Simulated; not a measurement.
## TiNi: parallel and opposed starts

Wanted: the moments of TiNi and the energy of each order that was tried.

Main program and level: unnamed code; PBEsol; plane-wave spin-polarised DFT, collinear, default PAW files, self-consistent single point.

## 1. Starting point

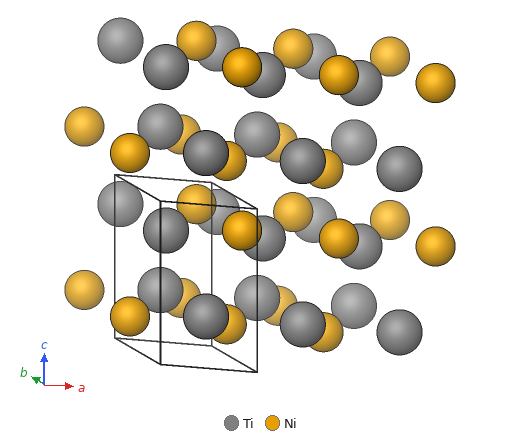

The cell as given, slightly off an axis (titanium grey, nickel orange). 3×2×2 cells are drawn.

## 2. Start 1: ferro ++

A self-consistent run from these starting moments shows which magnetic state they lead to.

All moments start parallel, the simplest order.

File input.yaml:

```yaml
crystal:
  lattice:
    - [2.8837, 0.0, 0.0]
    - [0.0, 4.1062, 0.0]
    - [-0.6445746915, 0.0, 4.6226773873]
  atoms:
    - { symbol: Ti, position: [0.4113, 0.75, 0.7184] }
    - { symbol: Ti, position: [0.5887, 0.25, 0.2816] }
    - { symbol: Ni, position: [0.9613, 0.25, 0.8252], spin: 1.0 }
    - { symbol: Ni, position: [0.0387, 0.75, 0.1748], spin: 1.0 }
magnetization:
  spin_polarized: true
kpoints:
  mp_grid: { grid: [12, 8, 8] }
hamiltonian:
  xc: pbesol
scf:
  occupations: { method: fermi_dirac, width: 0.1 }
  lower_state_search: "off"
checkpoint:
  write: ground.run
  compress: false
  write_wavefunctions: false
  write_every: 100000
```

Command:

```sh
$ dft run input.yaml --threads 2 --pin off --max-ram 5120MiB --backend cpu --events-out ev --progress --plain --runs-dir out
```

Numbers of over 12 decimals in the logs are rounded to 6 here.

The log of the run:

```text
Engine: dft, aarch64-unknown-linux-gnu
Pseudopotentials: kind: paw
Pseudopotential: Ti, paw, valence charge 12, recommended cutoff 420 eV (normal), Ti.paw
Pseudopotential: Ni, paw, valence charge 18, recommended cutoff 420 eV (normal), Ni.paw
Functional definition: PBEsol
  exchange = pbesol_x
  correlation = pbesol_c
Crystal: 4 atoms, lattice volume = 54.737 Å³
Basis set: ecut = 420 eV, 1059 PW (Γ)
Bands: 38, of which v1, the nominal top of the filled ones, is band 30 counted from 1 (29 counted from 0)
Symmetry: 4 space group operations
Space group: P21/m (ITA 11), of the structure as read, at distance tolerance 3.8e-5 Å
Magnetic group: BNS 11.50 (UNI 57), of the structure as read, at distance tolerance 3.8e-5 Å
k-points: 250 of 768
Non-local potential: Ti, projectors of the file, l = 0: 3, l = 1: 2, l = 2: 3, l = 3: 1
Non-local potential: Ni, projectors of the file, l = 0: 3, l = 1: 2, l = 2: 3, l = 3: 1
PAW form: soft (Blöchl's): semilocal exchange-correlation on the pseudo side does not see the compensation charge
PAW frozen core: Ti, regenerated for the run's functional, and the local potential with it (the file was generated under x = pbe(κ = 0.804, μ = 0.219515), c = pbe(β = 0.066725))
PAW frozen core: Ni, regenerated for the run's functional, and the local potential with it (the file was generated under x = pbe(κ = 0.804, μ = 0.219515), c = pbe(β = 0.066725))
PAW one-centre angular grid: Ti, 590 points (default); XC on 64 Gauss nodes
PAW one-centre angular grid: Ni, 590 points (default); XC on 64 Gauss nodes
Initial density: superposition of atomic densities (chi_scale 0.1, normalization cell)
Starting moments: Σ|m| = 2 μB on 2 of 4 sites
Initial wavefunctions: pseudopotential atomic-orbital guess
Functional: x = pbesol(κ = 0.804, μ = 0.123457), c = pbesol(β = 0.046)
SCF iter   1: F=—  HF=-16561.388207 eV  |F-HF|=—  |Δ(HF+E_count)|=         —  Δρ=1.33e-1 (↑5.22e-2 ↓1.33e-1)  dr2=1.65e1  dr2_m=2.31e0  M=0.298 μB ∫|m|=0.451 μB  β_m=0.30  ethr=3.10e-3  ⟨swp⟩=3.9  Hψ=58126  notcnv=0
preconditioner: auto → Kerker (q_TF=auto, 2.770 Å⁻¹)  [metal: Δε(μ)=0.003 eV  Ē_g=5.428 eV  σ=0.100 eV  W_gap=0.01  n_scr=20 (ndim 8)  ℏωp=26.6 eV  f_vac=0.000  D(μ)=2.45/eV (n_scr^D=20)]
spin=Collinear: Kerker preconditioning applied to the charge; magnetization (m = ρ↑ − ρ↓) channel mixes plain (no charge-response kernel on spin).
SCF iter   2: F=—  HF=-16560.035217 eV  |F-HF|=—  |Δ(HF+E_count)|=    1.35e0  Δρ=8.85e-2 (↑8.85e-2 ↓2.67e-2)  dr2=3.41e0  dr2_m=7.00e-1  M=0.435 μB ∫|m|=0.752 μB  β_m=0.30  ethr=3.10e-3  ⟨swp⟩=4.0  Hψ=43724  notcnv=0  defer=18
SCF iter   3: F=—  HF=-16559.659463 eV  |F-HF|=—  |Δ(HF+E_count)|=   3.76e-1  Δρ=6.15e-2 (↑2.72e-2 ↓6.15e-2)  dr2=2.92e0  dr2_m=7.17e-1  M=0.236 μB ∫|m|=0.469 μB  β_m=0.30  ethr=3.10e-3  ⟨swp⟩=2.0  Hψ=32661  notcnv=0
SCF iter   4: F=—  HF=-16559.395659 eV  |F-HF|=—  |Δ(HF+E_count)|=   2.64e-1  Δρ=3.94e-2 (↑3.94e-2 ↓1.56e-2)  dr2=5.82e-1  dr2_m=2.78e-1  M=0.318 μB ∫|m|=0.518 μB  β_m=0.30  ethr=3.10e-3  ⟨swp⟩=2.3  Hψ=29605  notcnv=0
SCF iter   5: F=—  HF=-16559.630727 eV  |F-HF|=—  |Δ(HF+E_count)|=   2.35e-1  Δρ=5.86e-2 (↑1.88e-2 ↓5.86e-2)  dr2=3.01e0  dr2_m=3.21e-1  M=0.147 μB ∫|m|=0.338 μB  β_m=0.30  ethr=9.71e-4  ⟨swp⟩=3.1  Hψ=40183  notcnv=0
SCF iter   6: F=—  HF=-16559.392178 eV  |F-HF|=—  |Δ(HF+E_count)|=   2.39e-1  Δρ=2.26e-2 (↑2.26e-2 ↓1.05e-2)  dr2=1.21e-1  dr2_m=1.30e-1  M=0.194 μB ∫|m|=0.363 μB  β_m=0.30  ethr=9.71e-4  ⟨swp⟩=2.8  Hψ=31757  notcnv=0
SCF iter   7: F=—  HF=-16559.391430 eV  |F-HF|=—  |Δ(HF+E_count)|=   7.48e-4  Δρ=1.44e-2 (↑1.38e-2 ↓1.44e-2)  dr2=1.45e-3  dr2_m=9.96e-2  M=0.147 μB ∫|m|=0.303 μB  β_m=0.30  ethr=2.02e-4  ⟨swp⟩=1.7  Hψ=23815  notcnv=0
SCF iter   8: F=—  HF=-16559.397877 eV  |F-HF|=—  |Δ(HF+E_count)|=   6.45e-3  Δρ=1.40e-2 (↑1.40e-2 ↓9.17e-3)  dr2=1.75e-2  dr2_m=6.64e-2  M=0.124 μB ∫|m|=0.266 μB  β_m=0.30  ethr=2.41e-6  ⟨swp⟩=2.0  Hψ=34273  notcnv=0
SCF iter   9: F=—  HF=-16559.400850 eV  |F-HF|=—  |Δ(HF+E_count)|=   2.97e-3  Δρ=1.08e-2 (↑8.95e-3 ↓1.08e-2)  dr2=2.43e-3  dr2_m=4.89e-2  M=0.098 μB ∫|m|=0.226 μB  β_m=0.30  ethr=2.41e-6  ⟨swp⟩=2.2  Hψ=29728  notcnv=0
Mixer restart at iter 9: flushing history
spin-set hold released at iteration 9 (site moments contracting): the magnetisation degrees of freedom join the quasi-Newton model from the next iteration; the mixer history was flushed
[...]
SCF iter  12: F=—  HF=-16559.407142 eV  |F-HF|=—  |Δ(HF+E_count)|=   2.13e-2  Δρ=6.07e-3 (↑6.07e-3 ↓5.52e-3)  dr2=9.37e-5  dr2_m=1.69e-2  M=0.055 μB ∫|m|=0.145 μB  β_m=0.48  ethr=1.40e-6  ⟨swp⟩=2.8  Hψ=41901  notcnv=0
SCF iter  13: F=—  HF=-16559.410763 eV  |F-HF|=—  |Δ(HF+E_count)|=   3.62e-3  Δρ=5.00e-4 (↑5.00e-4 ↓3.34e-4)  dr2=2.43e-4  dr2_m=3.05e-5  M=-0.006 μB ∫|m|=0.016 μB  β_m=0.74  ethr=1.56e-7  ⟨swp⟩=2.4  Hψ=38204  notcnv=0
SCF iter  14: F=—  HF=-16559.410786 eV  |F-HF|=—  |Δ(HF+E_count)|=   2.33e-5  Δρ=2.35e-4 (↑2.35e-4 ↓1.21e-4)  dr2=3.84e-5  dr2_m=7.12e-6  M=-0.004 μB ∫|m|=0.009 μB  β_m=0.87  ethr=1.56e-7  ⟨swp⟩=1.5  Hψ=20399  notcnv=0
SCF iter  15: F=—  HF=-16559.410794 eV  |F-HF|=—  |Δ(HF+E_count)|=   7.86e-6  Δρ=1.35e-4 (↑1.07e-4 ↓1.35e-4)  dr2=2.39e-5  dr2_m=5.50e-7  M=-0.002 μB ∫|m|=0.002 μB  β_m=0.94  ethr=6.41e-8  ⟨swp⟩=1.5  Hψ=22406  notcnv=0
SCF iter  16: F=—  HF=-16559.410793 eV  |F-HF|=—  |Δ(HF+E_count)|=   9.30e-7  Δρ=3.90e-5 (↑1.88e-5 ↓3.90e-5)  dr2=1.51e-6  dr2_m=1.25e-7  M=-0.001 μB ∫|m|=0.001 μB  β_m=0.90  ethr=3.98e-8  ⟨swp⟩=1.0  Hψ=19009  notcnv=0
SCF iter  17: F=—  HF=-16559.410793 eV  |F-HF|=—  |Δ(HF+E_count)|=   2.15e-8  Δρ=2.07e-5 (↑2.07e-5 ↓1.69e-5)  dr2=6.57e-7  dr2_m=1.57e-8  M=-0.000 μB ∫|m|=0.000 μB  β_m=0.95  ethr=2.51e-9  ⟨swp⟩=2.2  Hψ=24574  notcnv=0
SCF iter  18: F=—  HF=-16559.410793 eV  |F-HF|=—  |Δ(HF+E_count)|=   2.16e-9  Δρ=1.34e-5 (↑1.28e-5 ↓1.34e-5)  dr2=2.59e-7  dr2_m=4.46e-9  M=-0.000 μB ∫|m|=0.000 μB  β_m=0.67  ethr=1.10e-9  ⟨swp⟩=1.0  Hψ=19000  notcnv=0
iter 19 did not close the SCF: its close was put off for a magnetic moment that had not settled (scf_convergence_deferred on its scf_iter line)
SCF iter  19: F=-16559.410793 eV  HF=-16559.410793 eV  |F-HF|=2.17e-8  |Δ(HF+E_count)|=   1.90e-8  Δρ=4.11e-6 (↑3.45e-6 ↓4.11e-6)  dr2=2.24e-8  dr2_m=9.43e-10  M=-0.000 μB ∫|m|=0.000 μB  β_m=0.84  ethr=1.67e-10  ⟨swp⟩=1.8  Hψ=41745  notcnv=0
SCF iter  20: F=-16559.410793 eV  HF=-16559.410793 eV  |F-HF|=6.00e-10  |Δ(HF+E_count)|=  2.73e-10  Δρ=7.34e-7 (↑5.80e-7 ↓7.34e-7)  dr2=6.76e-10  dr2_m=2.84e-11  M=-0.000 μB ∫|m|=0.000 μB  ethr=3.74e-11  ⟨swp⟩=1.1  Hψ=40085  notcnv=0
WARN: the starting moments were not kept: the SCF closed with an absolute magnetisation of 1.2e-5 μB, where they sum to 2 μB in size (2 sites). That is at most 0.1 of that sum. Measured as dr2_m measures the in/out step, that magnetisation stands 3.4e-11 eV from none, at or under the dr2_threshold of 1.0e-7 eV: it is no larger than a step whose dr2_m would equal this threshold. The system may hold no moment; this SCF [...]
SCF 1 converged in 20 iterations: F = -16559.410793 eV  dr2 = 6.76e-10
  greatest PAW one-centre occupation: 1.000 electrons in one spin orbital (limit 2), on the Ni atom at site 3 (counted from 0), in its partial waves of l = 1
SCF converged after 20 iterations
Magnetization: -0.0000 μB (30.0000 up, 30.0000 down)
Absolute magnetization: 0.0000 μB (∫|ρ↑−ρ↓|, with the PAW one-centre terms)
Spin contamination: 0.0000 ħ² per cell (⟨S²⟩ above its minimum at these occupations)
Per-site moments (μB) at R_I (Å): [(-3.3058534314770394e-6, 1.037371), (-3.3058534315244613e-6, 1.037371), (-9.323894097067531e-7, 1.037371), (-9.323894096784064e-7, 1.037371)]
Free energy (F): -16559.410793 eV
Harris-Foulkes:  -16559.410793 eV  (|F-HF|=6.00e-10)
Internal energy: -16559.283472 eV  (E = F + TS)
E sigma→0 (E₀):  -16559.347133 eV
Entropy (-TS):   -0.127321 eV (-31.830 meV/atom)
Fermi energy:    15.723788 eV
--- Per-component energies (eV) ---
  E_band       = -928.329077
  E_kinetic    = 1111.453746
  E_local      = -9482.746230  (includes V_loc(G=0)·N_el)
  E_nonlocal   = 1283.821447
  E_hartree    = 4001.579483
  E_xc         = -364.132561
  E_vxc        = -464.017768  (∫ρ·V_xc dr)
  E_paw        = -5230.118823  (= ΣΔE_a)
  E_vpaw       = -1380.002725  (= ΣTr[D̂ρ^β])
  E_aug_tail   = 0.001185  (compensation charges beyond the density's cutoff)
  E_ewald      = -7879.815065
  E_core_change = 0.673346  (= ΣΔE_core)
  E_smearing   = -0.127321  (= −TS)
  E_closure    = 0.000000  (closes the sum)
  Σ components = -16559.410793   (vs F -16559.410793, Δ=0.00e0)
```

Elapsed: 44 s, on 2 threads of Arm Neoverse V2, shared host; peak memory 0.85 GiB.

The site moment vanishes on all atoms.

The run ends non-magnetic by the rule used here (no moment over 0.15 μB; the largest is 0.000).

## 3. Order 2, typed as antiferro q=(1/2,1/2,1/2) +−+−

Wavevectors q are in fractions of the reciprocal vectors of the first cell as typed.

Now an order with opposed moments, at the same cutoff and smearing.

The cell is doubled to 8 atoms to hold this order.

input.yaml, the sections that differ from step 2:

```yaml
crystal:
  lattice:
    - [5.7674, 0.0, 0.0]
    - [2.8837, 4.1062, 0.0]
    - [2.2391253085, 0.0, 4.6226773873]
  atoms:
    - { symbol: Ti, position: [0.47145, 0.75, 0.7184] }
    - { symbol: Ti, position: [0.97145, 0.75, 0.7184] }
    - { symbol: Ti, position: [0.02855, 0.25, 0.2816] }
    - { symbol: Ti, position: [0.52855, 0.25, 0.2816] }
    - { symbol: Ni, position: [0.94305, 0.25, 0.8252], spin: 1.0 }
    - { symbol: Ni, position: [0.44305, 0.25, 0.8252], spin: -1.0 }
    - { symbol: Ni, position: [0.55695, 0.75, 0.1748], spin: 1.0 }
    - { symbol: Ni, position: [0.05695, 0.75, 0.1748], spin: -1.0 }
kpoints:
  mp_grid: { grid: [8, 8, 7] }
output:
  write_density: true
  write_potential: true
  elf: true
  volumetric_format: npy
# magnetization, hamiltonian, scf, checkpoint: as in step 2
```

The log of the run:

```text
[...]
Crystal: 8 atoms, lattice volume = 109.475 Å³
Basis set: ecut = 420 eV, 2139 PW (Γ)
Bands: 75, of which v1, the nominal top of the filled ones, is band 60 counted from 1 (59 counted from 0)
Symmetry: 2 space group operations
[...]
k-points: 226 of 448
[...]
Starting moments: Σ|m| = 4 μB on 4 of 8 sites
Starting magnetic order: antiferromagnet; a translation exchanges its spin sublattices: spin-degenerate at every k-point
[...]
SCF iter   1: F=—  HF=-33122.798890 eV  |F-HF|=—  |Δ(HF+E_count)|=         —  Δρ=9.95e-2 (↑9.95e-2 ↓9.95e-2)  dr2=3.29e1  dr2_m=4.38e0  M=0.000 μB ∫|m|=0.949 μB  β_m=0.30  ethr=3.10e-3  ⟨swp⟩=4.0  Hψ=48712  notcnv=0  defer=4
[...]
SCF iter  20: F=-33118.823258 eV  HF=-33118.823258 eV  |F-HF|=2.18e-11  |Δ(HF+E_count)|=  6.77e-10  Δρ=1.96e-7 (↑1.96e-7 ↓1.96e-7)  dr2=2.73e-11  dr2_m=2.21e-11  M=0.000 μB ∫|m|=0.000 μB  ethr=1.00e-12  ⟨swp⟩=2.0  Hψ=44109  notcnv=0
[...]
SCF 1 converged in 20 iterations: F = -33118.823258 eV  dr2 = 2.73e-11
[...]
SCF converged after 20 iterations
Magnetization: 0.0000 μB (60.0000 up, 60.0000 down)
Absolute magnetization: 0.0000 μB (∫|ρ↑−ρ↓|, with the PAW one-centre terms)
[...]
Per-site moments (μB) at R_I (Å): [(-1.9762368330011006e-6, 1.037371), (1.9762368330011006e-6, 1.037371), (-1.9762368329323377e-6, 1.037371), (1.9762368329323377e-6, 1.037371), (-1.0331547287862552e-6, 1.037371), (1.0331547287862552e-6, 1.037371), (-1.0331547289599236e-6, 1.037371), (1.0331547289599234e-6, 1.037371)]
Free energy (F): -33118.823258 eV
[...]
Internal energy: -33118.571698 eV  (E = F + TS)
E sigma→0 (E₀):  -33118.697478 eV
Entropy (-TS):   -0.251560 eV (-31.445 meV/atom)
Fermi energy:    15.724141 eV
[...]
--- Band table (eV; the first three rows and the last of 452) ---
  k-point 0 ↑: bands = [... 56 lower, 15.3054, 15.8650, 15.8650, 15.9222, 16.0445, 16.1164, 16.1698, 16.1698, ... 11 higher]
  k-point 1 ↑: bands = [... 56 lower, 15.2146, 15.4369, 15.4369, 15.9040, 16.0567, 16.0916, 16.2172, 16.2172, ... 11 higher]
  k-point 2 ↑: bands = [... 56 lower, 15.0952, 15.1495, 15.1495, 15.8924, 15.9214, 15.9214, 15.9946, 16.0878, ... 11 higher]
  k-point 225 ↓: bands = [... 56 lower, 14.6429, 14.6662, 15.4310, 15.5410, 16.1802, 16.2869, 16.3035, 16.4114, ... 11 higher]
```

Wall time 1.9 min (2 threads); peak memory 1.9 GiB.

The site moment vanishes on all atoms.

The run ends non-magnetic by the rule used here (no moment over 0.15 μB; the largest is 0.000), 0.209 meV an atom below the first run in free energy.

## 4. Summary of results

| Item | Value |
| --- | --- |
| lowest state found | non-magnetic |
| starts that kept a moment | 0 of 2 |

In words: None of the 2 starts keeps a moment, so these runs find no magnetism at this level; orders in larger cells may still exist. The runs' energies spread over 0.21 meV an atom.

Caveats: The k meshes of the cells are not all equivalent, which blurs small differences. Only free energies at a smearing of 0.1 eV are compared; with states at the Fermi level the differences shift at zero width. Only the starts of this study were tried, which is no proof of the ground state: further patterns and wavevectors are not in the ranking. The cell is a database entry; whether it is the phase that this substance takes at low temperature was not checked, so the results belong to this structure alone. The program's own search for lower states was off in the run that this rests on.

[Logs and program files are shortened in this print: banners, set-up blocks, solver, clock and traceback lines can be left out without a mark of their own.]

[Logs are printed without paths, hosts, clocks, repeated set-up lines and the standing remarks that a program may print on its own settings, such as how far it seeks lower states.]

[Hosts, paths, dates, database ids (printed as entryN), source tags and the programs' standing remarks are cut or masked in the printed files.]

[Where a cell is said to come from a database of computed structures, the database is the Materials Project.]
